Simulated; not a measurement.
# Cu: a strain scan

This session takes Cu and sets out to strain the cell along the Voigt pattern (0, 0, 0, 1, 0, 0).

Method: DFT r2SCAN, scalar-relativistic, plane waves, PAW.

## Step 1: Starting point

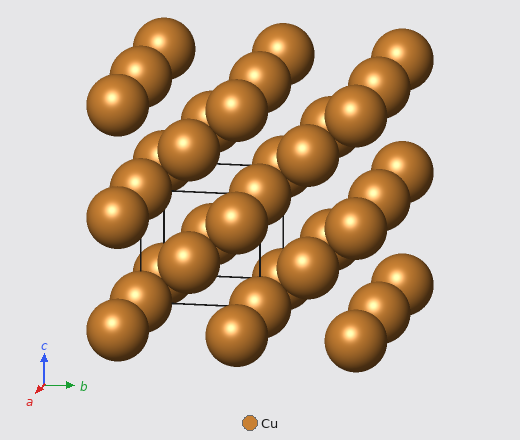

Start, viewed slightly off an axis; copper orange. 2×2×2 cells are drawn. Atoms on the faces are drawn again on the opposite ones. The cell drawn here is the conventional one.

Coordinates:

```cif
data_structure
_symmetry_space_group_name_H-M 'I4/mmm'
_symmetry_Int_Tables_number 139
_cell_length_a 2.8856
_cell_length_b 2.8856
_cell_length_c 2.7522
_cell_angle_alpha 90.000
_cell_angle_beta 90.000
_cell_angle_gamma 90.000
_cell_volume 22.92
loop_
_atom_site_label
_atom_site_type_symbol
_atom_site_symmetry_multiplicity
_atom_site_Wyckoff_symbol
_atom_site_fract_x
_atom_site_fract_y
_atom_site_fract_z
_atom_site_occupancy
Cu1 Cu 2 a 0.00000 0.00000 0.00000 1
```

Source of the structure: the Materials Project (structure only).

## Step 2: Quick check of gap, pressure and forces

The input, input.yaml:

```yaml
crystal:
  lattice:
    - [-1.44279332, 1.44279332, 1.37608145]
    - [1.44279332, -1.44279332, 1.37608145]
    - [1.44279332, 1.44279332, -1.37608145]
  atoms:
    - { symbol: Cu, position: [0.0, 0.0, 0.0] }
basis:
  ecutwfc: 250.0
kpoints:
  mp_grid: { grid: [8, 8, 8] }
hamiltonian:
  xc: r2scan
scf:
  occupations: { method: gaussian, width: 0.1 }
output:
  forces: true
  stress: true
  eigenvalues: true
```

Run with:

```console
dft run input.yaml --threads 1 --pin off --max-ram 2560MiB --backend cpu --events-out ev --progress --plain --runs-dir out
```

The program printed (excerpt; [...] marks lines left out):

```text
[...]
SCF converged after 7 iterations
Free energy (F): -6628.737706 eV
[...]
E sigma→0 (E₀):  -6628.736555 eV
Entropy (-TS):   -0.002303 eV (-2.303 meV/atom)
Fermi energy:    16.953410 eV
[...]
--- Forces (eV/Å), atoms counted from 1 ---
  atom   1  Cu     0.00000000     0.00000000     0.00000000
[...]
--- Stress (GPa, compression-positive) ---
        0.850633       0.000000       0.000000
        0.000000       0.850633       0.000000
        0.000000       0.000000       6.233129
  P = ⅓ Tr σ = 2.6448 GPa (26.448 kbar)
--- Band table (eV; the first three rows and the last of 59) ---
  k-point 0: bands = ["-100.0848", "-55.8859", "-55.8300", "-55.8300", "7.3023", "13.5497", "13.6623", "13.6623", "14.3480", "14.6056", "43.0042", "43.0042", "44.2947", "47.5306"]
[...]
```

It took 1.6 s on 1 thread of Arm Neoverse V1, shared host; peak memory 0.26 GiB.

The cell is taken as given, not relaxed at this level.

## Step 3: The undisturbed cell

input.yaml, as its differences from that of step 2:

```diff
@@ -10,3 +10,3 @@
 kpoints:
-  mp_grid: { grid: [8, 8, 8] }
+  mp_grid: { grid: [24, 24, 24] }
 hamiltonian:
@@ -14,3 +14,3 @@
 scf:
-  occupations: { method: gaussian, width: 0.1 }
+  occupations: { method: gaussian, width: 0.15 }
 output:
```

Run with:

```console
dft run input.yaml --threads 1 --pin off --max-ram 2560MiB --backend cpu --events-out ev --progress --plain --runs-dir out
```

The program printed (excerpt; [...] marks lines left out):

```text
Warning: basis.ecutwfc = 250 eV is below the records' recommended 500 eV, and the density's cutoff is lower with it unless basis.ecutrho_ratio is high enough to keep the records' density cutoff: compare with a run at a higher cutoff
Warning: RAYON_NUM_THREADS=1 ignored (pool sized by the plan → 1); use --threads N
[...]
Pseudopotentials: kind: paw
Pseudopotential: Cu, paw, valence charge 19, recommended cutoff 500 eV (meta_gga), Cu.paw
Functional definition: r2SCAN
[...]
Crystal: 1 atoms, lattice volume = 11.458 Å³
Basis set: ecut = 250 eV, 87 PW (Γ), exchange–correlation on 60×60×60 points (64 copies of the dense FFT grid, shifted against one another)
Bands: 14, of which v1, the nominal top of the filled ones, is band 10 counted from 1 (9 counted from 0)
Symmetry: 16 space group operations
Space group: I4/mmm (ITA 139), of the structure as read, at distance tolerance 2.3e-5 Å
k-points: 1063 of 13824
[...]
SCF iter   1: F=—  HF=-6628.940282 eV  |F-HF|=—  |Δ(HF+E_count)|=         —  Δρ=1.77e-2  dr2=1.22e-2  dr2_τ=2.55e-2  ethr=1.77e-3  ⟨swp⟩=3.7  Hψ=66058  notcnv=0
[...]
SCF iter   7: F=-6628.794782 eV  HF=-6628.794782 eV  |F-HF|=3.61e-9  |Δ(HF+E_count)|=   8.53e-8  Δρ=1.12e-5  dr2=8.86e-9  dr2_τ=8.63e-11  ethr=5.26e-10  ⟨swp⟩=3.5  Hψ=53941  notcnv=0
[...]
SCF converged after 7 iterations
Free energy (F): -6628.794782 eV
[...]
E sigma→0 (E₀):  -6628.792833 eV
Entropy (-TS):   -0.003899 eV (-3.899 meV/atom)
Fermi energy:    16.880926 eV
[...]
--- Forces (eV/Å), atoms counted from 1 ---
  atom   1  Cu     0.00000000     0.00000000     0.00000000
[...]
--- Stress (GPa, compression-positive) ---
        0.275628      -0.000000      -0.000000
       -0.000000       0.275628      -0.000000
       -0.000000      -0.000000       3.372219
  P = ⅓ Tr σ = 1.3078 GPa (13.078 kbar)
--- Band table (eV; the first three rows and the last of 1063) ---
  k-point 0: bands = ["-100.0631", "-55.8682", "-55.8073", "-55.8073", "7.3052", "13.5675", "13.6779", "13.6779", "14.3628", "14.6230", "43.0019", "43.0019", "44.2968", "47.5404"]
[...]
```

Run time: 11 s. Hardware: 1 thread of Arm Neoverse V1, shared host; peak memory 0.39 GiB.

Reference values: F = -6628.7948 eV; pressure 1.31 GPa; largest force 0.000 eV/Å; gap on the mesh none (metal).

## Step 4: The scan: a strain scan

The cell is strained by ε times the Voigt pattern (0, 0, 0, 1, 0, 0) (xx, yy, zz, yz, xz, xy; engineering shear), with fractional coordinates fixed (clamped ions). The stress on the pattern is the sum of the stress components weighted by it, tension positive.

## Step 5: ε = -0.0400

input.yaml, as its differences from that of step 3:

```diff
@@ -2,5 +2,5 @@
   lattice:
-    - [-1.44279332, 1.44279332, 1.37608145]
-    - [1.44279332, -1.44279332, 1.37608145]
-    - [1.44279332, 1.44279332, -1.37608145]
+    - [-1.44279332, 1.415271691, 1.3472255836]
+    - [1.44279332, -1.470314949, 1.4049373164]
+    - [1.44279332, 1.470314949, -1.4049373164]
   atoms:
```

Run with:

```console
dft run input.yaml --threads 1 --pin off --max-ram 2560MiB --backend cpu --events-out ev --progress --plain --runs-dir out
```

The program printed (excerpt; [...] marks lines left out):

```text
Warning: basis.ecutwfc = 250 eV is below the records' recommended 500 eV, and the density's cutoff is lower with it unless basis.ecutrho_ratio is high enough to keep the records' density cutoff: compare with a run at a higher cutoff
Warning: RAYON_NUM_THREADS=1 ignored (pool sized by the plan → 1); use --threads N
[...]
[... 3 set-up lines as earlier in the session ...]
[...]
Crystal: 1 atoms, lattice volume = 11.454 Å³
Basis set: ecut = 250 eV, 87 PW (Γ), exchange–correlation on 60×60×60 points (64 copies of the dense FFT grid, shifted against one another)
Bands: 14, of which v1, the nominal top of the filled ones, is band 10 counted from 1 (9 counted from 0)
Symmetry: 4 space group operations
Space group: C2/m (ITA 12), of the structure as read, at distance tolerance 2.3e-5 Å
k-points: 3614 of 13824
[...]
SCF iter   1: F=—  HF=-6628.934244 eV  |F-HF|=—  |Δ(HF+E_count)|=         —  Δρ=1.77e-2  dr2=1.23e-2  dr2_τ=2.56e-2  ethr=1.77e-3  ⟨swp⟩=3.7  Hψ=224602  notcnv=0
[...]
SCF iter   7: F=-6628.788936 eV  HF=-6628.788936 eV  |F-HF|=3.89e-9  |Δ(HF+E_count)|=   8.51e-8  Δρ=1.11e-5  dr2=8.88e-9  dr2_τ=7.63e-11  ethr=5.26e-10  ⟨swp⟩=3.5  Hψ=182866  notcnv=0
[...]
SCF converged after 7 iterations
Free energy (F): -6628.788936 eV
[...]
E sigma→0 (E₀):  -6628.787253 eV
Entropy (-TS):   -0.003366 eV (-3.366 meV/atom)
Fermi energy:    16.903227 eV
[...]
--- Forces (eV/Å), atoms counted from 1 ---
  atom   1  Cu     0.00000000     0.00000000    -0.00000000
[...]
--- Stress (GPa, compression-positive) ---
        1.018727      -0.000000       0.000000
       -0.000000       0.353584       3.089741
        0.000000       3.089741       3.787367
  P = ⅓ Tr σ = 1.7199 GPa (17.199 kbar)
--- Band table (eV; the first three rows and the last of 3614) ---
  k-point 0: bands = ["-100.0476", "-55.8779", "-55.7984", "-55.7738", "7.3127", "13.4463", "13.6807", "13.8127", "14.3779", "14.6370", "42.7871", "43.0321", "44.2786", "47.4728"]
[...]
```

It took 44 s on 1 thread of Arm Neoverse V1, shared host; peak memory 0.66 GiB.

## Step 6: Point ε = 0.0300

input.yaml, as its differences from that of step 5:

```diff
@@ -2,5 +2,5 @@
   lattice:
-    - [-1.44279332, 1.415271691, 1.3472255836]
-    - [1.44279332, -1.470314949, 1.4049373164]
-    - [1.44279332, 1.470314949, -1.4049373164]
+    - [-1.44279332, 1.4634345418, 1.3977233498]
+    - [1.44279332, -1.4221520982, 1.3544395502]
+    - [1.44279332, 1.4221520982, -1.3544395502]
   atoms:
```

Run with:

```console
dft run input.yaml --threads 1 --pin off --max-ram 2560MiB --backend cpu --events-out ev --progress --plain --runs-dir out
```

The program printed (excerpt; [...] marks lines left out):

```text
[...]
SCF converged after 7 iterations
Free energy (F): -6628.793346 eV
[...]
E sigma→0 (E₀):  -6628.791548 eV
Entropy (-TS):   -0.003598 eV (-3.598 meV/atom)
Fermi energy:    16.894493 eV
[...]
--- Forces (eV/Å), atoms counted from 1 ---
  atom   1  Cu     0.00000000    -0.00000000     0.00000000
[...]
--- Stress (GPa, compression-positive) ---
        0.653810      -0.000000      -0.000000
       -0.000000       0.140453      -2.242394
       -0.000000      -2.242394       3.425675
  P = ⅓ Tr σ = 1.4066 GPa (14.066 kbar)
--- Band table (eV; the first three rows and the last of 3614) ---
  k-point 0: bands = ["-100.0535", "-55.8743", "-55.8015", "-55.7862", "7.3095", "13.4848", "13.6801", "13.7694", "14.3719", "14.6316", "42.8809", "43.0190", "44.2843", "47.5083"]
[...]
```

Wall time 37 s (1 thread of Arm Neoverse V1, shared host); peak memory 0.66 GiB.

## Step 7: ε = -0.0200

input.yaml, as its differences from that of step 6:

```diff
@@ -2,5 +2,5 @@
   lattice:
-    - [-1.44279332, 1.4634345418, 1.3977233498]
-    - [1.44279332, -1.4221520982, 1.3544395502]
-    - [1.44279332, 1.4221520982, -1.3544395502]
+    - [-1.44279332, 1.4290325055, 1.3616535168]
+    - [1.44279332, -1.4565541345, 1.3905093832]
+    - [1.44279332, 1.4565541345, -1.3905093832]
   atoms:
```

Run with:

```console
dft run input.yaml --threads 1 --pin off --max-ram 2560MiB --backend cpu --events-out ev --progress --plain --runs-dir out
```

The program printed (excerpt; [...] marks lines left out):

```text
Warning: basis.ecutwfc = 250 eV is below the records' recommended 500 eV, and the density's cutoff is lower with it unless basis.ecutrho_ratio is high enough to keep the records' density cutoff: compare with a run at a higher cutoff
Warning: RAYON_NUM_THREADS=1 ignored (pool sized by the plan → 1); use --threads N
[...]
[... 3 set-up lines as earlier in the session ...]
[...]
Crystal: 1 atoms, lattice volume = 11.457 Å³
Basis set: ecut = 250 eV, 87 PW (Γ), exchange–correlation on 60×60×60 points (64 copies of the dense FFT grid, shifted against one another)
Bands: 14, of which v1, the nominal top of the filled ones, is band 10 counted from 1 (9 counted from 0)
[... 2 set-up lines as earlier in the session ...]
k-points: 3614 of 13824
[...]
SCF iter   1: F=—  HF=-6628.943046 eV  |F-HF|=—  |Δ(HF+E_count)|=         —  Δρ=1.77e-2  dr2=1.22e-2  dr2_τ=2.55e-2  ethr=1.77e-3  ⟨swp⟩=3.7  Hψ=224683  notcnv=0
[...]
SCF iter   7: F=-6628.798051 eV  HF=-6628.798051 eV  |F-HF|=3.65e-9  |Δ(HF+E_count)|=   8.31e-8  Δρ=1.11e-5  dr2=8.78e-9  dr2_τ=8.13e-11  ethr=5.26e-10  ⟨swp⟩=3.5  Hψ=183418  notcnv=0
[...]
SCF converged after 7 iterations
Free energy (F): -6628.798051 eV
[...]
E sigma→0 (E₀):  -6628.796177 eV
Entropy (-TS):   -0.003749 eV (-3.749 meV/atom)
Fermi energy:    16.887898 eV
[...]
--- Forces (eV/Å), atoms counted from 1 ---
  atom   1  Cu    -0.00000000     0.00000000     0.00000000
[...]
--- Stress (GPa, compression-positive) ---
        0.206198       0.000000      -0.000000
        0.000000       0.027616       1.484061
       -0.000000       1.484061       3.276391
  P = ⅓ Tr σ = 1.1701 GPa (11.701 kbar)
--- Band table (eV; the first three rows and the last of 3614) ---
  k-point 0: bands = ["-100.0576", "-55.8705", "-55.8036", "-55.7961", "7.3071", "13.5220", "13.6797", "13.7290", "14.3678", "14.6277", "42.9483", "43.0096", "44.2905", "47.5280"]
[...]
```

Wall time 44 s (1 thread of Arm Neoverse V1, shared host); peak memory 0.66 GiB.

[end of part 1 of 2]
